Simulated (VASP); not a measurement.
# Atoms in SrFe₂As₂

SrFe₂As₂, tetragonal, space group I4/mmm (No. 139), with a = 3.930 Å and c = 11.256 Å. The picture shows the structure after relaxing cell and atoms with PBEsol in VASP.

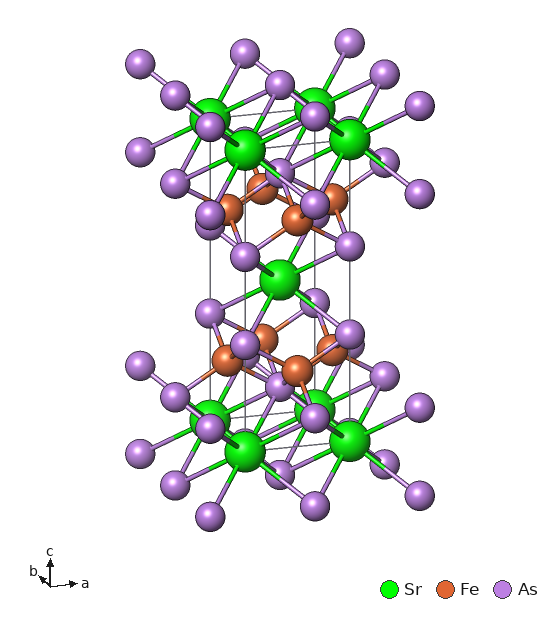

Thin lines mark the conventional cell. Atoms beyond the cell are drawn where they complete the neighbours of those inside.

**How many As atoms surround each Sr, and how are they arranged?** Eight As, at the corners of a distorted cube, 3.23 Å away.

**By how many As atoms is Fe surrounded, and in which shape?** Four As, at the corners of a distorted tetrahedron, 2.29 Å away.

**And seen from As: to which atoms is it bound?** To four Fe and four Sr.

Measured cost: 3.5 min on 8 MPI ranks of Intel Xeon 6975P-C (Granite Rapids), shared host (VASP, cell relaxation, PBEsol, spin-polarised, SrFe2As2, 5 atoms, k-mesh 10×10×10, cutoff 450 eV).
